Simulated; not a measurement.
**GaF+ (quartet): one geometry, many settings**

Aim: run GaF+ (quartet) at one geometry under a spread of methods and options, and see what each costs and gives.

Program: an electronic-structure code, Gaussian basis. Level of theory: the settings change from run to run. These are calculated values, not measurements.

28 further runs of the same task are left out: 12 for a known fault of the program, 6 that didn't finish, 10 set aside as unsound or not needed.

## Step 1: The system

The geometry is a PBE0/def2-TZVP stationary point (not a proven minimum) of the parent state, kept for this charge and spin. No spin-orbit coupling is included. The filled d shell of Ga may be among the frozen orbitals whatever the setting's name suggests; the logs give the count.

2 atoms, charge 1, spin multiplicity 4.

Atoms are counted from 1 here; the program's logs count them from 0.

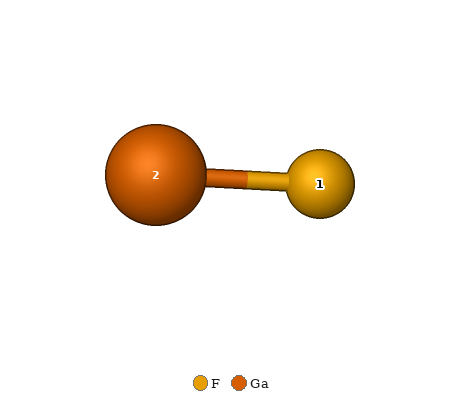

The geometry (fluorine amber, gallium orange); atoms are numbered from 1 in the order of the file.

## Step 2: HF/cc-pVDZ

Input file in.yaml:

```yaml
crystal:
  periodic: [false, false, false]
  atoms:
    - {symbol: F, position_ang: [0.000000, 0.000000, 0.000000]}
    - {symbol: Ga, position_ang: [0.000000, 0.000000, 1.763700]}
basis:
  gaussian: {orbitals: cc-pVDZ}
total_charge: 1
magnetization: {spin_polarized: true, initial_magnetization: 3}
hamiltonian: {xc: hf, pseudopotentials: {relativity: none}}
output: {orbitals: {seedname: orbitals}}
```

Launch:

```bash
$ dft run in.yaml --threads 1 --pin off --events-out ev --progress --plain --max-ram 2393MiB
```

Standard output:

```text
Functional definition: HF
  name "HF"
  cite "Fock, Z. Phys. 61, 126 (1930) doi:10.1007/BF01340294"
  parent pbe
  exchange = exact_x
  correlation = 0
458 factors; integrals over basis functions are off by at most 9.0e-4 eV
mean field evaluation 1: about -55024.0390 eV, gradient 2.0e1 eV
mean field evaluation 2: about -55024.1091 eV, gradient 1.9e1 eV
mean field evaluation 4: about -55025.7822 eV, gradient 1.8e0 eV
mean field evaluation 8: about -55025.8389 eV, gradient 1.6e-1 eV
mean field evaluation 16: about -55025.8653 eV, gradient 5.3e-1 eV
mean field evaluation 32: about -55024.0390 eV, gradient 2.0e1 eV
mean field evaluation 64: about -55025.8255 eV, gradient 3.6e0 eV
mean field evaluation 96: about -55025.8392 eV, gradient 3.5e-2 eV
mean field evaluation 128: about -55025.8878 eV, gradient 2.2e-1 eV
mean field -55025.99880104 eV, -2022.1681579767 hartree, gradient 3.3e-6 eV, S^2 3.754389; 3 other end points of the search recorded, 0 dependent functions left out
reference -55025.99880104 eV, -2022.1681579767 hartree; 21, 18 occupied and 20, 23 virtual orbitals, 458 factors
Total energy: -55025.99880104 eV, -2022.1681579767 hartree
```

It took 9.6 s on 1 thread of Intel Xeon at 2.50GHz, shared host.

From the report: ⟨S²⟩ of the determinant 3.754 (pure quartet: 3.75).

## Step 3: NEVPT4(SD)(7,7)/cc-pVDZ

Input file in.yaml:

```yaml
crystal:
  periodic: [false, false, false]
  atoms:
    - {symbol: F, position_ang: [0.000000, 0.000000, 0.000000]}
    - {symbol: Ga, position_ang: [0.000000, 0.000000, 1.763700]}
basis:
  gaussian: {orbitals: cc-pVDZ}
total_charge: 1
magnetization: {spin_polarized: false, initial_magnetization: 3}
correlation: {method: fic_nevpt4_sd, electrons: outside_noble_gas, active_space: {window: {electrons: 7, orbitals: 7}}}
```

Launched as before.

Standard output (excerpt; [...] marks lines left out):

```text
Functional definition: HF
  name "HF"
  cite "Fock, Z. Phys. 61, 126 (1930) doi:10.1007/BF01340294"
  parent pbe
[...]
458 factors; integrals over basis functions are off by at most 9.0e-4 eV
[...]
mean field -55025.86829677 eV, -2022.1633620333 hartree, gradient 2.3e-6 eV, S^2 3.750000; 12 other end points of the search recorded, 0 dependent functions left out
reference -55025.86829677 eV, -2022.1633620333 hartree; 21, 18 occupied and 20, 23 virtual orbitals, 458 factors
state -55027.02345440 eV, -2022.2058132929 hartree
state -55027.02345440 eV, -2022.2058132929 hartree; corrected -55030.41675235 eV, -2022.3305146927 hartree
Total energy: -55030.41675235 eV, -2022.3305146927 hartree
```

Wall time 19 s (1 thread of Intel Xeon at 2.50GHz, shared host).

From the report: 113 determinants; active occupations 1.99, 1.99, 1.00, 1.00, 1.00, 0.01, 0.01.

## Step 4: MRCISD+Q(9,6)/cc-pVDZ

in.yaml, as its differences from that of step 3:

```diff
@@ -9,2 +9,2 @@
 magnetization: {spin_polarized: false, initial_magnetization: 3}
-correlation: {method: fic_nevpt4_sd, electrons: outside_noble_gas, active_space: {window: {electrons: 7, orbitals: 7}}}
+correlation: {method: fic_mrcisd_q, electrons: outside_noble_gas, active_space: {window: {electrons: 9, orbitals: 6}}}
```

Same command.

Standard output (excerpt; [...] marks lines left out):

```text
Functional definition: HF
  name "HF"
  cite "Fock, Z. Phys. 61, 126 (1930) doi:10.1007/BF01340294"
  parent pbe
[...]
458 factors; integrals over basis functions are off by at most 9.0e-4 eV
[...]
mean field -55025.86829677 eV, -2022.1633620333 hartree, gradient 2.3e-6 eV, S^2 3.750000; 12 other end points of the search recorded, 0 dependent functions left out
reference -55025.86829677 eV, -2022.1633620333 hartree; 21, 18 occupied and 20, 23 virtual orbitals, 458 factors
state -55025.86912880 eV, -2022.1633926097 hartree
contracted CI cycle   1: correlation 0.00000000 eV, 0.0000000000 hartree, residual 2.65e1 eV
contracted CI cycle   2: correlation -4.33650508 eV, -0.1593636221 hartree, residual 2.68e0 eV
contracted CI cycle   3: correlation -4.41180956 eV, -0.1621310109 hartree, residual 6.84e-1 eV
contracted CI cycle   4: correlation -4.41671381 eV, -0.1623112387 hartree, residual 1.40e-1 eV
contracted CI cycle   5: correlation -4.41697632 eV, -0.1623208857 hartree, residual 3.95e-2 eV
contracted CI cycle   6: correlation -4.41700420 eV, -0.1623219105 hartree, residual 1.63e-2 eV
contracted CI cycle   7: correlation -4.41700896 eV, -0.1623220853 hartree, residual 5.51e-3 eV
contracted CI cycle   8: correlation -4.41700942 eV, -0.1623221023 hartree, residual 1.70e-3 eV
contracted CI cycle   9: correlation -4.41700945 eV, -0.1623221035 hartree, residual 3.93e-4 eV
state -55025.86912880 eV, -2022.1633926097 hartree; corrected -55030.44921308 eV, -2022.3317076027 hartree
Total energy: -55030.44921308 eV, -2022.3317076027 hartree
```

Run time: 18 s. Hardware: 1 thread of Intel Xeon at 2.50GHz, shared host.

From the report: 4 determinants; active occupations 2.00, 2.00, 2.00, 1.00, 1.00, 1.00.

## Step 5: MP2 on UHF/cc-pVDZ

Input file in.yaml:

```yaml
crystal:
  periodic: [false, false, false]
  atoms:
    - {symbol: F, position_ang: [0.000000, 0.000000, 0.000000]}
    - {symbol: Ga, position_ang: [0.000000, 0.000000, 1.763700]}
basis:
  gaussian: {orbitals: cc-pVDZ}
total_charge: 1
magnetization: {spin_polarized: true, initial_magnetization: 3}
correlation: {method: mp2, electrons: outside_noble_gas}
output: {forces: true}
```

Launched as before.

Standard output (excerpt; [...] marks lines left out):

```text
Functional definition: HF
  name "HF"
  cite "Fock, Z. Phys. 61, 126 (1930) doi:10.1007/BF01340294"
  parent pbe
[...]
458 factors; integrals over basis functions are off by at most 9.0e-4 eV
[...]
mean field -55025.99880104 eV, -2022.1681579767 hartree, gradient 7.5e-7 eV, S^2 3.754389; 15 other end points of the search recorded, 0 dependent functions left out
15 core orbitals not correlated, not the lowest: weight in the atoms' cores, before any rotation towards them, 0.966 or more for the frozen orbitals, at most 0.030 for the correlated occupied ones
reference -55025.99880104 eV, -2022.1681579767 hartree; 6, 3 occupied and 20, 23 virtual orbitals, 458 factors
second order -4.06664873 eV of doubles, -0.00000000 eV of singles
[...]
Total energy: -55030.06544977 eV, -2022.3176045611 hartree
Atom 0 at     0.000000     0.000000     0.000000 Å, force    -0.000000     0.000000    -6.744743 eV/Å
Atom 1 at     0.000000     0.000000     1.763700 Å, force    -0.000000    -0.000000     6.744743 eV/Å
Dipole moment:    -0.000000    -0.000000    -0.077606 e Å
```

Wall time 27 s (1 thread of Intel Xeon at 2.50GHz, shared host).

From the report: ⟨S²⟩ of the determinant 3.754 (pure quartet: 3.75).

## Step 6: CASCI(3,6)/cc-pVDZ

Input file in.yaml:

```yaml
crystal:
  periodic: [false, false, false]
  atoms:
    - {symbol: F, position_ang: [0.000000, 0.000000, 0.000000]}
    - {symbol: Ga, position_ang: [0.000000, 0.000000, 1.763700]}
basis:
  gaussian: {orbitals: cc-pVDZ, fitting: {mean_field: def2-universal-jkfit}}
total_charge: 1
magnetization: {spin_polarized: false, initial_magnetization: 3}
correlation: {active_space: {window: {electrons: 3, orbitals: 6}, fixed_orbitals: true, states: [{multiplicity: 4, weights: [1, 0.5, 1, 0.5]}]}}
```

Same command.

Standard output (excerpt; [...] marks lines left out):

```text
Functional definition: HF
  name "HF"
  cite "Fock, Z. Phys. 61, 126 (1930) doi:10.1007/BF01340294"
  parent pbe
[...]
343 factors; integrals over basis functions are off by at most 1.9e-1 eV
[...]
mean field -55025.86518349 eV, -2022.1632476222 hartree, gradient 1.6e-6 eV, S^2 3.750000; 12 other end points of the search recorded, 0 dependent functions left out
reference -55025.86518349 eV, -2022.1632476222 hartree; 21, 18 occupied and 20, 23 virtual orbitals, 343 factors
state -55025.86519399 eV, -2022.1632480080 hartree
state -55025.00128315 eV, -2022.1314998702 hartree
state -55022.27824389 eV, -2022.0314300234 hartree
state -55018.27472263 eV, -2021.8843033306 hartree
Total energy: -55023.26048026 eV, -2022.0675265439 hartree
```

Wall time 15 s (1 thread of Intel Xeon at 2.50GHz, shared host).

From the report: 4 determinants; active occupations (of the averaged states) 1.00, 0.83, 0.50, 0.33, 0.33, 0.00.

## Step 7: CCSD(T)/cc-pVDZ

Input file in.yaml:

```yaml
crystal:
  periodic: [false, false, false]
  atoms:
    - {symbol: F, position_ang: [0.000000, 0.000000, 0.000000]}
    - {symbol: Ga, position_ang: [0.000000, 0.000000, 1.763700]}
basis:
  gaussian: {orbitals: cc-pVDZ}
total_charge: 1
magnetization: {spin_polarized: true, initial_magnetization: 3}
hamiltonian: {xc: {name: PBE}}
correlation: {method: ccsd_t, electrons: all}
```

Launched as before.

Standard output (excerpt; [...] marks lines left out):

```text
Functional definition: PBE
  name "PBE"
  cite "Perdew, Burke & Ernzerhof, Phys. Rev. Lett. 77, 3865 (1996) doi:10.1103/PhysRevLett.77.3865"
  parent pbe
[...]
458 factors; integrals over basis functions are off by at most 9.0e-4 eV
[...]
mean field -55066.73033422 eV, -2023.6650142120 hartree, gradient 7.2e-7 eV, S^2 3.751676; 15 other end points of the search recorded, 0 dependent functions left out
reference -55025.30559467 eV, -2022.1426831126 hartree; 21, 18 occupied and 20, 23 virtual orbitals, 458 factors
second order -5.04406207 eV of doubles, -0.58572340 eV of singles
cycle   1  -5.52044870 eV  change    8.9e-2 eV  update   5.6e-2
[...]
cycle  13  -5.71589932 eV  change   -1.4e-6 eV  update   1.7e-5
perturbative correction -0.11472466 eV, -0.0042160533 hartree
Total energy: -55031.13621865 eV, -2022.3569545914 hartree
```

Run time: 45 s. Hardware: 1 thread of Intel Xeon at 2.50GHz, shared host.

From the report: ⟨S²⟩ of the determinant 3.752 (pure quartet: 3.75); correlation -5.8306 eV; T1 0.014; largest double amplitude 0.04. The orbitals are Kohn-Sham ones, so correlation energy and T1 don't compare with those on Hartree-Fock orbitals.

## Step 8: BCCD/def2-SVP

in.yaml, as its differences from that of step 7:

```diff
@@ -6,3 +6,3 @@
 basis:
-  gaussian: {orbitals: cc-pVDZ}
+  gaussian: {orbitals: def2-SVP}
 total_charge: 1
@@ -10,2 +10,3 @@
 hamiltonian: {xc: {name: PBE}}
-correlation: {method: ccsd_t, electrons: all}
+correlation: {method: bccd, electrons: valence, diis_vectors: 12}
+output: {forces: true}
```

Same command.

Standard output (excerpt; [...] marks lines left out):

```text
Functional definition: PBE
  name "PBE"
  cite "Perdew, Burke & Ernzerhof, Phys. Rev. Lett. 77, 3865 (1996) doi:10.1103/PhysRevLett.77.3865"
  parent pbe
[...]
447 factors; integrals over basis functions are off by at most 7.6e-4 eV
[...]
mean field -55058.59958075 eV, -2023.3662145335 hartree, gradient 1.1e-6 eV, S^2 3.751986; 16 other end points of the search recorded, 0 dependent functions left out
10 core orbitals not correlated: weight in the atoms' cores, before any rotation towards them, 1.000 or more for the frozen orbitals, at most 0.000 for the correlated occupied ones
reference -55016.95954794 eV, -2021.8359715522 hartree; 11, 8 occupied and 25, 28 virtual orbitals, 447 factors
second order -8.34514190 eV of doubles, -0.63533096 eV of singles
cycle   1  -8.15854204 eV  change    7.8e-1 eV  update   8.8e-2
[...]
cycle  19  -8.53089501 eV  change    3.3e-8 eV  update   6.2e-8
[...]
Total energy: -55025.49044295 eV, -2022.1494761613 hartree
Atom 0 at     0.000000     0.000000     0.000000 Å, force     0.000000     0.000000    -6.235983 eV/Å
Atom 1 at     0.000000     0.000000     1.763700 Å, force     0.000000    -0.000000     6.235983 eV/Å
Dipole moment:    -0.000000     0.000000    -0.097276 e Å
```

It took 63 s on 1 thread of Intel Xeon at 2.50GHz, shared host.

From the report: ⟨S²⟩ of the determinant 3.752 (pure quartet: 3.75); correlation -8.5309 eV; largest double amplitude 0.04.

## Step 9: CCSD on ROHF/def2-mTZVP

Input file in.yaml:

```yaml
crystal:
  periodic: [false, false, false]
  atoms:
    - {symbol: F, position_ang: [0.000000, 0.000000, 0.000000]}
    - {symbol: Ga, position_ang: [0.000000, 0.000000, 1.763700]}
basis:
  gaussian: {orbitals: def2-mTZVP}
total_charge: 1
magnetization: {spin_polarized: false, initial_magnetization: 3}
correlation: {method: ccsd, electrons: valence}
output: {forces: true}
```

The command is unchanged.

Standard output (excerpt; [...] marks lines left out):

```text
Functional definition: HF
  name "HF"
  cite "Fock, Z. Phys. 61, 126 (1930) doi:10.1007/BF01340294"
  parent pbe
[...]
475 factors; integrals over basis functions are off by at most 1.2e-3 eV
[...]
mean field -55027.76315678 eV, -2022.2329968540 hartree, gradient 4.2e-6 eV, S^2 3.750000; 14 other end points of the search recorded, 0 dependent functions left out
[...]
determinant -55027.76315678 eV, -2022.2329968540 hartree, with singles and doubles -55035.44508210 eV, -2022.5153024026 hartree
determinant -55027.60682112 eV, -2022.2272516246 hartree, with singles and doubles -55035.27741703 eV, -2022.5091408248 hartree
determinant -55026.38680903 eV, -2022.1824170074 hartree, with singles and doubles -55034.01535727 eV, -2022.4627609844 hartree
determinant -55024.94847712 eV, -2022.1295592845 hartree, with singles and doubles -55032.77319004 eV, -2022.4171121805 hartree
determinant -55027.76315678 eV, -2022.2329968540 hartree, with singles and doubles -55035.44803185 eV, -2022.5154108039 hartree
determinant -55027.60682112 eV, -2022.2272516246 hartree, with singles and doubles -55035.27883785 eV, -2022.5091930390 hartree
10 core orbitals not correlated: weight in the atoms' cores, before any rotation towards them, 1.000 or more for the frozen orbitals, at most 0.000 for the correlated occupied ones
reference -55027.76315678 eV, -2022.2329968540 hartree; 11, 8 occupied and 34, 37 virtual orbitals, 475 factors
second order -7.40442711 eV of doubles, -0.09515685 eV of singles
cycle   1  -7.68487361 eV  change    1.5e-6 eV  update   1.5e-6
[...]
cycle   4  -7.68487457 eV  change   -3.4e-7 eV  update   1.3e-7
[...]
Total energy: -55035.44803134 eV, -2022.5154107854 hartree
Atom 0 at     0.000000     0.000000     0.000000 Å, force     0.000000     0.000000    -5.626488 eV/Å
Atom 1 at     0.000000     0.000000     1.763700 Å, force     0.000000    -0.000000     5.626488 eV/Å
Dipole moment:    -0.000000     0.000000    -0.122798 e Å
```

It took 73 s on 1 thread of Intel Xeon at 2.50GHz, shared host.

From the report: correlation -7.6849 eV; T1 0.013; largest double amplitude 0.04.

## Step 10: CCSD/cc-pVTZ-DK

Input file in.yaml:

```yaml
crystal:
  periodic: [false, false, false]
  atoms:
    - {symbol: F, position_ang: [0.000000, 0.000000, 0.000000]}
    - {symbol: Ga, position_ang: [0.000000, 0.000000, 1.763700]}
basis:
  gaussian: {orbitals: cc-pVTZ-DK}
total_charge: 1
magnetization: {spin_polarized: false, initial_magnetization: 3}
hamiltonian: {xc: {name: r2SCAN}}
correlation: {method: ccsd, electrons: outside_noble_gas}
```

The command is unchanged.

Standard output (excerpt; [...] marks lines left out):

```text
Functional definition: r2SCAN
  name "r2SCAN"
  cite "Furness, Kaplan, Ning, Perdew & Sun, J. Phys. Chem. Lett. 11, 8208 (2020) doi:10.1021/acs.jpclett.0c02405"
  cite "Furness, Kaplan, Ning, Perdew & Sun, J. Phys. Chem. Lett. 11, 9248 (2020) doi:10.1021/acs.jpclett.0c03077"
  parent r2scan
[...]
474 factors; integrals over basis functions are off by at most 1.4e-3 eV
[...]
mean field -55597.57070100 eV, -2043.1730378749 hartree, gradient 2.6e-6 eV, S^2 3.750000; 10 other end points of the search recorded, 0 dependent functions left out
[...]
15 core orbitals not correlated, not the lowest: weight in the atoms' cores, before any rotation towards them, 0.968 or more for the frozen orbitals, at most 0.027 for the correlated occupied ones
reference -55545.28689641 eV, -2041.2516434954 hartree; 6, 3 occupied and 52, 55 virtual orbitals, 474 factors
second order -5.88876570 eV of doubles, -0.30682585 eV of singles
cycle   1  -6.29028907 eV  change   -9.7e-2 eV  update   3.9e-2
[...]
cycle  14  -6.41974477 eV  change    5.6e-6 eV  update   7.3e-6
Total energy: -55551.70664118 eV, -2041.4875647641 hartree
Relativity: scalar
```

Run time: 1.9 min. Hardware: 1 thread of Intel Xeon at 2.50GHz, shared host.

From the report: correlation -6.4197 eV; T1 0.020; largest double amplitude 0.04. The orbitals are Kohn-Sham ones, so correlation energy and T1 don't compare with those on Hartree-Fock orbitals.

## Step 11: All runs side by side

```csv
level,correlated,functions,energy (eV),time
HF/cc-pVDZ,,41,-55025.9988,9.6 s
"NEVPT4(SD)(7,7)/cc-pVDZ",outside noble gas,41,-55030.4168,19 s
"MRCISD+Q(9,6)/cc-pVDZ",outside noble gas,41,-55030.4492,18 s
MP2 on UHF/cc-pVDZ,outside noble gas,41,-55030.0654,27 s
"CASCI(3,6)/cc-pVDZ (mean of several states)",,41,-55023.2605,15 s
CCSD(T)/cc-pVDZ (on PBE orbitals),all,41,-55031.1362,45 s
BCCD/def2-SVP (on PBE orbitals),valence,46,-55025.4904,63 s
CCSD on ROHF/def2-mTZVP,valence,55,-55035.4480,73 s
CCSD/cc-pVTZ-DK (on r2SCAN orbitals),outside noble gas,73,-55551.7066,1.9 min
```

## Step 12: Outcome

| quantity | value |
| --- | --- |
| runs | 9 |
| quickest | HF/cc-pVDZ, 9.6 s |
| slowest | CCSD/cc-pVTZ-DK (on r2SCAN orbitals), 1.9 min |

**Reading.** Total energies in different bases, with other cores or another treatment of relativity can't be set against each other. CCSD/cc-pVTZ-DK (on r2SCAN orbitals) took 12 times as long as HF/cc-pVDZ; the jobs differ in more than the method.
